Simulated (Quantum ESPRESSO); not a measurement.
# Li 2p states at the surface of Li

A free-standing slab of Li with (111) faces, 12 atomic layers thick. A PBE calculation by Quantum ESPRESSO (a plane-wave cutoff of 544 eV and 12 × 12 × 1 k-points). Curves are smoothed (Gaussian, σ = 0.15 eV).

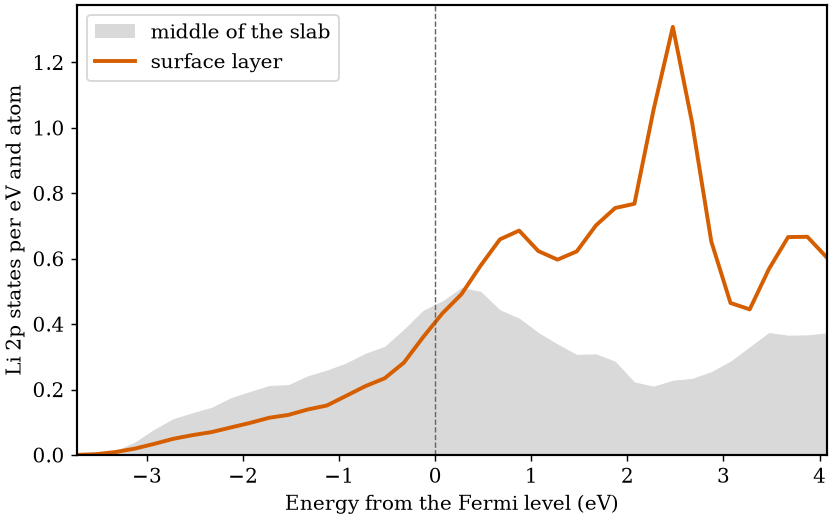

In the range drawn the filled Li 2p states of a surface atom lie at −1.03 eV on average, those of an atom in the middle of the slab at −1.17 eV. At the Fermi level the surface atom has 0.41 Li 2p states per eV, the inner one 0.46.

So thin a slab has no true bulk in its middle.

Wall times in the study that this comes from, which may hold more runs than are used here (PBE, Li, 12 atoms, k-mesh 12×12×1, cutoff 544.2 eV), all on 4 MPI ranks of AMD EPYC 9R14 (Zen 4), shared host:

| program | run | wall time |
| --- | --- | --- |
| Quantum ESPRESSO's pw.x | SCF | 55 s |
| Quantum ESPRESSO's projwfc.x | projections | 1.9 s |

Each time is that of one step. Some steps read the files of earlier runs, which need not all be listed here.

[This study's Quantum ESPRESSO runs used version 7.5.]
